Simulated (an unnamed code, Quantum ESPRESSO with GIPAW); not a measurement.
# K2CO3: which site gives which 17O line?

The values are calculated: DFT, PBEsol, plane-wave PAW (pslibrary 1.0.0 recipes), scalar-relativistic, GIPAW shieldings (Quantum ESPRESSO with GIPAW, a patched development version); field gradients by the unnamed code. Shieldings are without the macroscopic shape term, which is common to all sites.

```xyz
12
Lattice="2.8375 -4.9600 0.0000 2.8375 4.9600 0.0000 -0.8310 0.0000 6.9686" Properties=species:S:1:pos:R:3 pbc="T T T"
K    -0.4155    0.0000    3.4843
K     0.0000    0.0000    0.0000
K     2.6298    1.6373    1.7422
K     2.2143   -1.6373    5.2265
O     3.2970    1.0124    4.9239
O     1.1315    1.0124    5.5290
O     1.5470   -1.0124    2.0447
O     3.7125   -1.0124    1.4396
O     2.2143    2.9558    5.2265
O     2.6298   -2.9558    1.7422
C     2.2143    1.6594    5.2265
C     2.6298   -1.6594    1.7422
```

The cell is an entry of the Crystallography Open Database; it need not be the form that is stable at ambient conditions. The coordinates shown are those after relaxation (atoms relaxed).

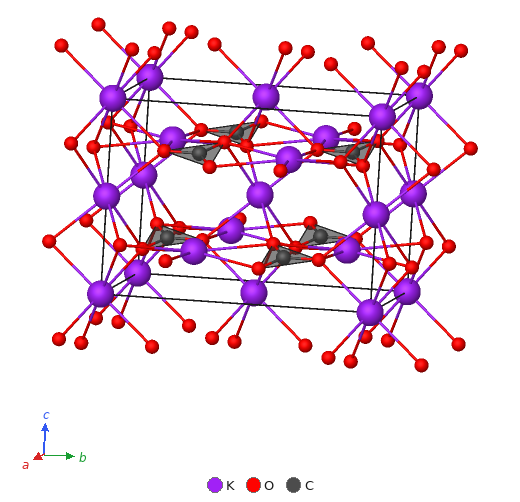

The structure (potassium purple, oxygen red, carbon dark grey). Some periodic images of atoms are drawn too.

The O sites:

```
site  atom no.  atoms in cell  site symmetry  surroundings     bonds (Å)
O(1)         5              4              1  bound to CK5  1.30 to 3.31
O(2)         9              2              2  bound to CK4  1.30 to 2.86
```

The lines, in order of position:

```
line  σ_iso (ppm)  relative area  span (ppm)   skew  |C_Q| (MHz)   η_Q
   A         50.9              2       216.1  -0.05         7.12  0.96
   B         45.6              1       211.8  -0.03         7.13  0.96
```

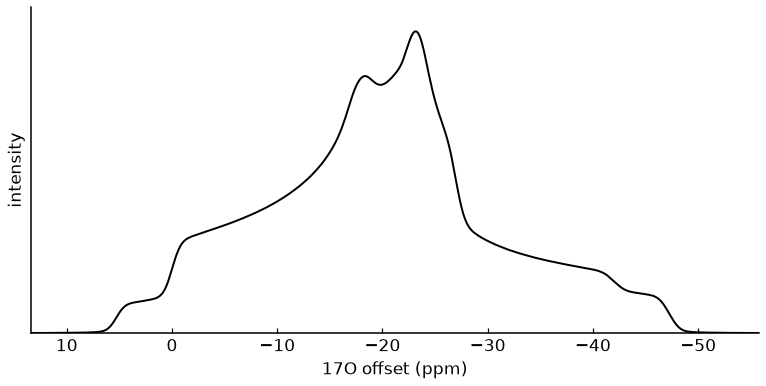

Simulated spectrum: 17O fast MAS, 23.5 T (135.7 MHz), central transition to second order, lines broadened by 1.5 ppm; the axis counts ppm from the isotropic position of the most shielded site, as −Δσ; rigid lattice, with dipolar and J couplings and satellite transitions left out. Most prominent maxima (ppm: height): -23.1: 1.00.

**Question.** Which site gives which line?

By the calculation: A is O(1) (bound to CK5); B is O(2) (bound to CK4). The areas settle A and B, whose multiplicities are unique.

Measured cost of this study's runs, whether or not they are used above (PBEsol, K2CO3, 12 atoms, k-mesh 5×5×4), on shared hosts:

| program | run | cutoff | hardware | wall time |
| --- | --- | --- | --- | --- |
| unnamed code | SCF and fields at the nuclei | 420 eV | 8 threads of Arm Neoverse N1 | 4.3 s |

Each time is that of one step. Some steps read the files of earlier runs, which need not all be listed here.

[Banner, clock, file and message-heading lines were taken out of the pw.x and gipaw.x logs.]

[Logs are printed without paths, hosts, clocks, repeated set-up lines and the standing remarks that a program may print on its own settings, such as how far it seeks lower states.]

[Hosts, paths, dates, database ids (printed as entryN), source tags and the programs' standing remarks are cut or masked in the printed files.]

[This study's Quantum ESPRESSO runs used a patched development version (8.0dev).]
